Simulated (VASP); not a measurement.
# Which magnetic order does VSi2 take?

Aim: compare collinear orders of VSi2. The start is a cell from a database of measured crystal structures.

Program: VASP 6.6.1. Level of theory: PBEsol, DFT+U (V d 3 eV), spin-polarised, from parallel moments; plane waves and PAW (V, Si), in the first sound run; inputs show where later runs differ. Results are calculated unless marked as measured.

## 1. Starting point

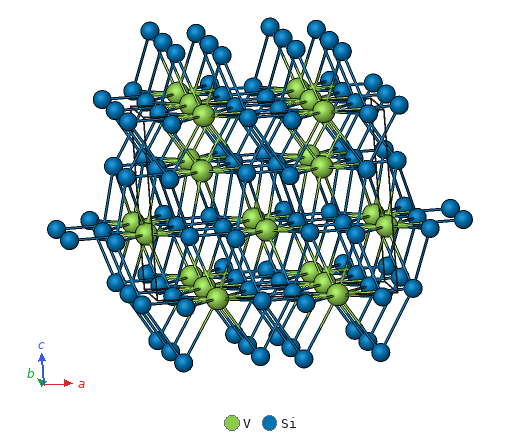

The starting structure, seen slightly off an axis (vanadium green, silicon blue). 1×2×1 cells are drawn. Some periodic images of atoms are drawn too.

## 2. Magnetic order, start order fm, signs ++++++

Each run starts from other signs of the moments at the same geometry and cutoff; gentle mixing helps it keep them. Any wave vector in a name is a fraction of the reciprocal vectors of the first cell as typed.

INCAR

```
SYSTEM = VSi2
PREC = Normal
ENCUT = 350
EDIFF = 1E-06
NELM = 150
ISMEAR = 0
SIGMA = 0.05
LREAL = Auto
ALGO = Normal
GGA = PS
NBANDS = 63
ISPIN = 2
MAGMOM = 2 2 2 2 2 2 0 0 0 0 0 0 0 0 0 0 0 0
LDAU = .TRUE.
LDAUTYPE = 2
LDAUL = 2 -1
LDAUU = 3 0
LDAUJ = 0 0
LDAUPRINT = 1
LASPH = .TRUE.
LMAXMIX = 4
LORBIT = 11
LWAVE = .FALSE.
LCHARG = .TRUE.
KPAR = 2
AMIX = 0.2
BMIX = 1E-04
AMIX_MAG = 0.8
BMIX_MAG = 1E-04
```

POSCAR

```
VSi2
1.0
    9.1452000000      0.0000000000      0.0000000000
   -2.2863000000      3.9599877613      0.0000000000
    0.0000000000      0.0000000000      6.3744000000
V Si
6 12
Direct
    0.0000000000      0.5000000000      0.3333333333
    0.5000000000      0.5000000000      0.3333333333
    0.2500000000      0.5000000000      0.6666666667
    0.7500000000      0.5000000000      0.6666666667
    0.2500000000      0.0000000000      0.0000000000
    0.7500000000      0.0000000000      0.0000000000
    0.1626000000      0.1626000000      0.3333333333
    0.6626000000      0.1626000000      0.3333333333
    0.0813000000      0.8374000000      0.6666666667
    0.5813000000      0.8374000000      0.6666666667
    0.4187000000      0.6748000000      0.0000000000
    0.9187000000      0.6748000000      0.0000000000
    0.3374000000      0.8374000000      0.3333333333
    0.8374000000      0.8374000000      0.3333333333
    0.4187000000      0.1626000000      0.6666666667
    0.9187000000      0.1626000000      0.6666666667
    0.0813000000      0.3252000000      0.0000000000
    0.5813000000      0.3252000000      0.0000000000
```

KPOINTS

```
Automatic mesh
0
Gamma
4 4 3
0 0 0
```

PAW data sets: V and Si (PBE family, release 64).

Run with:

```sh
$ mpirun -np 2 vasp_std
```

The log of the run:

```text
[banner, memory and clock lines left out]
running    2 mpi-ranks, on    1 nodes
 distrk:  each k-point on    1 cores,    2 groups
 distr:  one band on    1 cores,    1 groups

 POSCAR found type information on POSCAR V Si
 POSCAR found :  2 types and      18 ions
|                                                                             |
|               ----> ADVICE to this user running VASP <----                  |
|                                                                             |
|     You enforced a specific xc type in the INCAR file but a different       |
|     [... a line on the potential file left out ...]
|     I HOPE YOU KNOW WHAT YOU ARE DOING!                                     |
|                                                                             |

 LDA part: xc-table for (Slater+PW92), standard interpolation
 POSCAR, INCAR and KPOINTS ok, starting setup
 FFT: planning ... GRIDC
 FFT: planning ... GRID_SOFT
 FFT: planning ... GRID
 WAVECAR not read
 entering main loop
       N       E                     dE             d eps       ncg     rms          rms(c)
DAV:   1     0.456566530906E+03    0.45657E+03   -0.19818E+04  4536   0.885E+02
DAV:   2    -0.542330814256E+02   -0.51080E+03   -0.48120E+03  4536   0.271E+02
DAV:   3    -0.126711234901E+03   -0.72478E+02   -0.66586E+02  6542   0.950E+01
DAV:   4    -0.131114352190E+03   -0.44031E+01   -0.43003E+01  7600   0.306E+01
DAV:   5    -0.131223709899E+03   -0.10936E+00   -0.10872E+00  7496   0.504E+00    0.454E+01
DAV:   6    -0.116888180851E+03    0.14336E+02   -0.66968E+01  7274   0.512E+01    0.137E+01
DAV:   7    -0.116732573814E+03    0.15561E+00   -0.41066E+00  7328   0.104E+01    0.122E+01
DAV:   8    -0.116126723223E+03    0.60585E+00   -0.30122E+00  6936   0.107E+01    0.398E+00
DAV:   9    -0.116083770979E+03    0.42952E-01   -0.58862E-01  7201   0.801E+00    0.232E+00
DAV:  10    -0.116063063326E+03    0.20708E-01   -0.29296E-01  6921   0.463E+00    0.126E+00
DAV:  11    -0.116058314663E+03    0.47487E-02   -0.24008E-02  6800   0.112E+00    0.775E-01
DAV:  12    -0.116058580281E+03   -0.26562E-03   -0.85677E-03  6488   0.353E-01    0.462E-01
DAV:  13    -0.116060176690E+03   -0.15964E-02   -0.50943E-03  6120   0.490E-01    0.319E-01
DAV:  14    -0.116061017985E+03   -0.84130E-03   -0.13726E-03  6664   0.197E-01    0.122E-01
DAV:  15    -0.116061106414E+03   -0.88429E-04   -0.42341E-04  6360   0.128E-01    0.800E-02
DAV:  16    -0.116061131525E+03   -0.25111E-04   -0.24614E-04  7048   0.105E-01    0.339E-02
DAV:  17    -0.116061122950E+03    0.85747E-05   -0.40700E-05  6792   0.438E-02    0.165E-02
DAV:  18    -0.116061132236E+03   -0.92854E-05   -0.10686E-05  6864   0.171E-02    0.115E-02
DAV:  19    -0.116061134376E+03   -0.21407E-05   -0.38910E-06  5200   0.107E-02    0.762E-03
DAV:  20    -0.116061138269E+03   -0.38933E-05   -0.55171E-06  5816   0.126E-02    0.466E-03
DAV:  21    -0.116061139598E+03   -0.13285E-05   -0.31194E-06  4163   0.948E-03    0.407E-03
DAV:  22    -0.116061140568E+03   -0.97014E-06   -0.66431E-07  3302   0.584E-03
   1 F= -.11606114E+03 E0= -.11605862E+03  d E =-.503189E-02  mag=     3.3629
```

Wall time 5.1 min (2 MPI ranks of AMD EPYC 7R43, shared host); peak memory 0.59 GiB.

Lines that name or quote the potential files are left out of all logs, and their timing lines are given in words.

Parts of OUTCAR (step 2):

```text
ion  position               nearest neighbor table
   1  0.000  0.500  0.333-  12 2.51  17 2.51  16 2.51   9 2.51   7 2.62  14 2.62  14 2.62   7 2.62
                             8 2.67  13 2.67   6 3.12   5 3.12   4 3.12   3 3.12
   2  0.500  0.500  0.333-  11 2.51  18 2.51  15 2.51  10 2.51   8 2.62  13 2.62  13 2.62   8 2.62
                            14 2.67   7 2.67   5 3.12   6 3.12   4 3.12   3 3.12
   3  0.250  0.500  0.667-  11 2.51  17 2.51  13 2.51   7 2.51  15 2.62   9 2.62  10 2.62  16 2.62
                            15 2.67   9 2.67   5 3.12   5 3.12   2 3.12   1 3.12
   4  0.750  0.500  0.667-  12 2.51  18 2.51  14 2.51   8 2.51  16 2.62  10 2.62   9 2.62  15 2.62
                            10 2.67  16 2.67   6 3.12   6 3.12   2 3.12   1 3.12
   5  0.250  0.000  0.000-   7 2.51   9 2.51  13 2.51  15 2.51  12 2.62  18 2.62  17 2.62  11 2.62
                            11 2.67  17 2.67   3 3.12   1 3.12   3 3.12   2 3.12
   6  0.750  0.000  0.000-   8 2.51  10 2.51  14 2.51  16 2.51  11 2.62  17 2.62  12 2.62  18 2.62
                            12 2.67  18 2.67   4 3.12   2 3.12   4 3.12   1 3.12
   7  0.163  0.163  0.333-  17 2.48   9 2.48   5 2.51   3 2.51  14 2.58   1 2.62   1 2.62   2 2.67
                            13 2.67  13 2.67  12 3.08  16 3.08
   8  0.663  0.163  0.333-  18 2.48  10 2.48   6 2.51   4 2.51  13 2.58   2 2.62   2 2.62   1 2.67
                            14 2.67  14 2.67  11 3.08  15 3.08
   9  0.081  0.837  0.667-  12 2.48   7 2.48   5 2.51   1 2.51  16 2.58   3 2.62   4 2.62   3 2.67
                            16 2.67  15 2.67  17 3.08  14 3.08
  10  0.581  0.837  0.667-  11 2.48   8 2.48   6 2.51   2 2.51  15 2.58   4 2.62   3 2.62   4 2.67
                            15 2.67  16 2.67  18 3.08  13 3.08
  11  0.419  0.675  0.000-  10 2.48  13 2.48   2 2.51   3 2.51  18 2.58   6 2.62   5 2.62   5 2.67
                            18 2.67  17 2.67   8 3.08  15 3.08
  12  0.919  0.675  0.000-   9 2.48  14 2.48   1 2.51   4 2.51  17 2.58   5 2.62   6 2.62   6 2.67
                            17 2.67  18 2.67   7 3.08  16 3.08
  13  0.337  0.837  0.333-  11 2.48  15 2.48   5 2.51   3 2.51   8 2.58   2 2.62   2 2.62   1 2.67
                             7 2.67   7 2.67  18 3.08  10 3.08
  14  0.837  0.837  0.333-  12 2.48  16 2.48   6 2.51   4 2.51   7 2.58   1 2.62   1 2.62   2 2.67
                             8 2.67   8 2.67  17 3.08   9 3.08
  15  0.419  0.163  0.667-  18 2.48  13 2.48   5 2.51   2 2.51  10 2.58   3 2.62   4 2.62   3 2.67
                            10 2.67   9 2.67  11 3.08   8 3.08
  16  0.919  0.163  0.667-  17 2.48  14 2.48   6 2.51   1 2.51   9 2.58   4 2.62   3 2.62   4 2.67
                             9 2.67  10 2.67  12 3.08   7 3.08
  17  0.081  0.325  0.000-  16 2.48   7 2.48   1 2.51   3 2.51  12 2.58   6 2.62   5 2.62   5 2.67
                            12 2.67  11 2.67  14 3.08   9 3.08
  18  0.581  0.325  0.000-  15 2.48   8 2.48   2 2.51   4 2.51  11 2.58   5 2.62   6 2.62   6 2.67
                            11 2.67  12 2.67  13 3.08  10 3.08

  LATTYP: Found a simple orthorhombic cell.
 ALAT       =     4.5726000000
 B/A-ratio  =     1.3940427766
 C/A-ratio  =     1.7320508076

 Subroutine GETGRP returns: Found  4 space group operations
 (whereof  2 operations were pure point group operations)

The static configuration has the point symmetry C_2 .
 The point group associated with its full space group is D_2 .

 Found     18 irreducible k-points:

   k-points           NKPTS =     18   k-points in BZ     NKDIM =     18   number of bands    NBANDS=     63

   dimension x,y,z NGX =    42 NGY =   24 NGZ =   30
   dimension x,y,z NGXF=    84 NGYF=   48 NGZF=   60

   ENCUT  =  350.0 eV  25.72 Ry    5.07 a.u.  13.95  6.98  9.72*2*pi/ulx,y,z

   NELECT =      78.0000    total number of electrons

 k-points in reciprocal lattice and weights: Automatic mesh
   0.00000000  0.00000000  0.00000000       0.021
   0.25000000  0.00000000  0.00000000       0.042
   0.50000000  0.00000000  0.00000000       0.021
   0.00000000  0.25000000  0.00000000       0.083
   0.25000000  0.25000000  0.00000000       0.042
  -0.25000000  0.25000000  0.00000000       0.042
   0.00000000  0.50000000  0.00000000       0.021
   0.25000000  0.50000000  0.00000000       0.042
   0.50000000  0.50000000  0.00000000       0.021
[...]
0.25000000  0.50000000  0.33333333       0.083
   0.50000000  0.50000000  0.33333333       0.042

atom =   1  type =  1  l = 2

 onsite density matrix

spin component  1

  0.4453 -0.0000 -0.0570 -0.0000  0.0027
 -0.0000  0.4873  0.0000 -0.0914 -0.0000
 -0.0570  0.0000  0.4538 -0.0000 -0.0329
 -0.0000 -0.0914 -0.0000  0.3817 -0.0000
  0.0027 -0.0000 -0.0329 -0.0000  0.4423

spin component  2

  0.3098 -0.0000  0.0300  0.0000 -0.0004
 -0.0000  0.3150  0.0000 -0.0004  0.0000
  0.0300  0.0000  0.2903 -0.0000  0.0173
  0.0000 -0.0004 -0.0000  0.3145  0.0000
 -0.0004  0.0000  0.0173  0.0000  0.3102

 occupancies and eigenvectors

  o =  0.2640  v =  0.0000  0.0000  0.0000  0.0000  0.0000 -0.5237 -0.0000  0.7964 -0.0000 -0.3024      0.0000  0.0000  0.0000  0.0000  0.0000  0.0000  0.0000  0.0000  0.0000  0.0000
  o =  0.3104  v =  0.0000  0.0000  0.0000  0.0000  0.0000  0.5000 -0.0000 -0.0000 -0.0000 -0.8660      0.0000  0.0000  0.0000  0.0000  0.0000  0.0000  0.0000  0.0000  0.0000  0.0000
  o =  0.3142  v =  0.0000  0.0000  0.0000  0.0000  0.0000 -0.0000 -0.5000 -0.0000 -0.8660  0.0000      0.0000  0.0000  0.0000  0.0000  0.0000  0.0000  0.0000  0.0000  0.0000  0.0000
  o =  0.3152  v =  0.0000  0.0000  0.0000  0.0000  0.0000  0.0000  0.8660  0.0000 -0.5000 -0.0000      0.0000  0.0000  0.0000  0.0000  0.0000  0.0000  0.0000  0.0000  0.0000  0.0000
  o =  0.3289  v =  0.0000  0.5000  0.0000  0.8660  0.0000  0.0000  0.0000  0.0000  0.0000  0.0000      0.0000  0.0000  0.0000  0.0000  0.0000  0.0000  0.0000  0.0000  0.0000  0.0000
  o =  0.3359  v =  0.0000  0.0000  0.0000  0.0000  0.0000 -0.6897 -0.0000 -0.6048  0.0000 -0.3982      0.0000  0.0000  0.0000  0.0000  0.0000  0.0000  0.0000  0.0000  0.0000  0.0000
  o =  0.3844  v = -0.6282  0.0000 -0.6884  0.0000 -0.3627  0.0000  0.0000  0.0000  0.0000  0.0000      0.0000  0.0000  0.0000  0.0000  0.0000  0.0000  0.0000  0.0000  0.0000  0.0000
  o =  0.4407  v =  0.5000 -0.0000  0.0000  0.0000 -0.8660  0.0000  0.0000  0.0000  0.0000  0.0000      0.0000  0.0000  0.0000  0.0000  0.0000  0.0000  0.0000  0.0000  0.0000  0.0000
  o =  0.5163  v = -0.5962 -0.0000  0.7253  0.0000 -0.3442  0.0000  0.0000  0.0000  0.0000  0.0000      0.0000  0.0000  0.0000  0.0000  0.0000  0.0000  0.0000  0.0000  0.0000  0.0000
[...]
o =  0.5010  v = -0.1989 -0.0000  0.6788 -0.0000  0.7069  0.0000  0.0000  0.0000  0.0000  0.0000      0.0000  0.0000  0.0000  0.0000  0.0000  0.0000  0.0000  0.0000  0.0000  0.0000
  o =  0.5413  v =  0.0000 -0.0025 -0.0000 -1.0000 -0.0000  0.0000  0.0000  0.0000  0.0000  0.0000      0.0000  0.0000  0.0000  0.0000  0.0000  0.0000  0.0000  0.0000  0.0000  0.0000

 average (electrostatic) potential at core
       1 -35.8426       2 -35.8426       3 -35.8504       4 -35.8504       5 -35.8504
       6 -35.8504       7 -79.2296       8 -79.2296       9 -79.2350      10 -79.2350
      11 -79.2350      12 -79.2350      13 -79.2296      14 -79.2296      15 -79.2350
      16 -79.2350      17 -79.2350      18 -79.2350

 E-fermi :   9.8945

 spin component 1
 k-point     1 :       0.0000    0.0000    0.0000
  band No.  band energies     occupation
    ...
     38       9.1104      1.00000
     39       9.3330      1.00000
     40       9.5590      1.00000
     41       9.8375      0.94648
     42       9.8901      0.54986
     43      10.9440      0.00000
     44      11.1764      0.00000
     45      11.1846      0.00000
     46      11.8959      0.00000
     47      12.0095      0.00000
    ...

 k-point     2 :       0.2500    0.0000    0.0000
  band No.  band energies     occupation
    ...
     38       8.9955      1.00000
     39       9.2386      1.00000
     40       9.3138      1.00000
     41       9.5855      1.00000
     42       9.7967      0.99718
     43      11.0338      0.00000
     44      11.2070      0.00000
     45      11.3125      0.00000
     46      11.6421      0.00000
     47      11.6921      0.00000
    ...

 k-point     3 :       0.5000    0.0000    0.0000
  band No.  band energies     occupation
    ...
     38       8.5349      1.00000
     39       8.7462      1.00000
     40       8.7462      1.00000
     41       9.6208      1.00000
     42       9.6208      1.00000
     43      11.3072      0.00000
     44      11.3072      0.00000
     45      11.3407      0.00000
     46      11.3407      0.00000
     47      11.4752      0.00000
    ...

 k-point     4 :       0.0000    0.2500    0.0000
  band No.  band energies     occupation
    ...
     38       8.9164      1.00000
     39       9.3362      1.00000
     40       9.6318      1.00000
     41       9.6479      1.00000
     42       9.6858      1.00000
     43      11.0983      0.00000
     44      11.2936      0.00000
     45      11.3059      0.00000
     46      11.3064      0.00000
     47      11.3307      0.00000
    ...

 k-point     5 :       0.2500    0.2500    0.0000
  band No.  band energies     occupation
    ...
     38       8.9791      1.00000
     39       9.2416      1.00000
     40       9.2416      1.00000
     41       9.5567      1.00000
     42       9.5567      1.00000
     43      11.1272      0.00000
     44      11.1272      0.00000
     45      11.2303      0.00000
     46      11.2303      0.00000
     47      11.3540      0.00000
    ...

 k-point     6 :      -0.2500    0.2500    0.0000
  band No.  band energies     occupation
    ...
     38       8.7359      1.00000
     39       9.5394      1.00000
     40       9.6766      1.00000
     41       9.6973      1.00000
     42       9.7870      0.99882
     43      11.1504      0.00000
     44      11.2222      0.00000
     45      11.3919      0.00000
     46      11.3978      0.00000
     47      11.4254      0.00000
    ...

  Total       -2.7486698     -2.6868743     -0.4216668     -0.0535165      0.0000000      0.0000000
  in kB      -19.0768555    -18.6479702     -2.9265342     -0.3714256      0.0000000      0.0000000
  external PRESSURE =     -13.5504533 kB  Pullay stress =       0.0000000 kB

  energy-cutoff  :      350.00
  volume of cell :      230.85
      direct lattice vectors                 reciprocal lattice vectors
     9.145200000  0.000000000  0.000000000     0.109346980  0.063131508  0.000000000
    -2.286300000  3.959987761  0.000000000     0.000000000  0.252526033  0.000000000
     0.000000000  0.000000000  6.374400000     0.000000000  0.000000000  0.156877510

 POSITION                                       TOTAL-FORCE (eV/Angst)
 -----------------------------------------------------------------------------------
     -1.14315      1.97999      2.12480        -0.000000     -0.000000     -0.000000
      3.42945      1.97999      2.12480        -0.000000     -0.000000     -0.000000
      1.14315      1.97999      4.24960        -0.000000     -0.000000      0.046466
      5.71575      1.97999      4.24960        -0.000000     -0.000000      0.046466
      2.28630      0.00000      0.00000        -0.000000     -0.000000     -0.046466
      6.85890      0.00000      0.00000        -0.000000     -0.000000     -0.046466
      1.11526      0.64389      2.12480         0.076779      0.044328     -0.000000
      5.68786      0.64389      2.12480         0.076779      0.044328     -0.000000
     -1.17104      3.31609      4.24960         0.085348     -0.049984      0.000690
      3.40156      3.31609      4.24960         0.085348     -0.049984      0.000690
      2.28630      2.67220      0.00000         0.000614     -0.098905     -0.000690
      6.85890      2.67220      0.00000         0.000614     -0.098905     -0.000690
      1.17104      3.31609      2.12480        -0.076779     -0.044328     -0.000000
      5.74364      3.31609      2.12480        -0.076779     -0.044328     -0.000000
      3.45734      0.64389      4.24960        -0.085348      0.049984      0.000690
      8.02994      0.64389      4.24960        -0.085348      0.049984      0.000690
     -0.00000      1.28779      0.00000        -0.000614      0.098905     -0.000690
      4.57260      1.28779      0.00000        -0.000614      0.098905     -0.000690
 -----------------------------------------------------------------------------------
    total drift:                                0.000000      0.000000      0.000003

  FREE ENERGIE OF THE ION-ELECTRON SYSTEM (eV)
  ---------------------------------------------------
  free  energy   TOTEN  =      -116.0611405681 eV

  energy  without entropy=     -116.0561086758  energy(sigma->0) =     -116.05862462

 total charge
# of ion       s       p       d       tot
------------------------------------------
    1        0.442   0.732   3.705   4.879
    2        0.442   0.732   3.705   4.879
    3        0.442   0.732   3.704   4.879
    4        0.442   0.732   3.704   4.879
    5        0.442   0.732   3.704   4.879
    6        0.442   0.732   3.704   4.879
    7        0.755   0.886   0.000   1.642
    8        0.755   0.886   0.000   1.642
    9        0.756   0.886   0.000   1.642
   10        0.756   0.886   0.000   1.642
   11        0.756   0.886   0.000   1.642
   12        0.756   0.886   0.000   1.642
   13        0.755   0.886   0.000   1.642
   14        0.755   0.886   0.000   1.642
   15        0.756   0.886   0.000   1.642
   16        0.756   0.886   0.000   1.642
   17        0.756   0.886   0.000   1.642
   18        0.756   0.886   0.000   1.642
--------------------------------------------------
tot         11.719  15.029  22.226  48.975

 magnetization (x)
# of ion       s       p       d       tot
------------------------------------------
    1        0.002   0.002   0.668   0.672
    2        0.002   0.002   0.668   0.672
    3        0.002   0.003   0.669   0.674
    4        0.002   0.003   0.669   0.674
    5        0.002   0.003   0.669   0.674
    6        0.002   0.003   0.669   0.674
    7       -0.013  -0.025   0.000  -0.038
    8       -0.013  -0.025   0.000  -0.038
    9       -0.013  -0.024   0.000  -0.037
   10       -0.013  -0.024   0.000  -0.037
   11       -0.013  -0.024   0.000  -0.037
   12       -0.013  -0.024   0.000  -0.037
   13       -0.013  -0.025   0.000  -0.038
   14       -0.013  -0.025   0.000  -0.038
   15       -0.013  -0.024   0.000  -0.037
   16       -0.013  -0.024   0.000  -0.037
   17       -0.013  -0.024   0.000  -0.037
   18       -0.013  -0.024   0.000  -0.037
--------------------------------------------------
tot         -0.148  -0.275   4.011   3.588

[... 6 further parts left out ...]
```

The magnetic state follows from one typed start and may not be the lowest. The k-mesh is coarse for a metal. A U on the itinerant d states of such a compound is hard to justify; it moves the bands at the Fermi level and favours large moments. The PAW data sets were made with PBE, which is usual practice but a small mismatch for other functionals. The data set V keeps the semicore shell frozen, which is cheaper and a little less accurate.

This step gave:

- electronic cycles: 22
- electrons: 78
- free energy (TOTEN): -116.0611 eV
- energy at zero smearing: -116.0586 eV
- Fermi energy: 9.895 eV
- moment of the cell, from the last line of the log: 3.36 μB
- metallic: yes

[end of part 1 of 4]

[Lines on the potential files, build, host, timing and source positions are cut from VASP's logs without a mark.]

[Logs are printed without paths, hosts, clocks, repeated set-up lines and the standing remarks that a program may print on its own settings, such as how far it seeks lower states.]

[Hosts, paths, dates, database ids (printed as entryN), source tags and the programs' standing remarks are cut or masked in the printed files.]

[Runs that stopped without an error message from VASP are left out.]

[In band tables of VASP the shares of atoms and orbitals are scaled to a sum of 1 inside the atoms' spheres.]
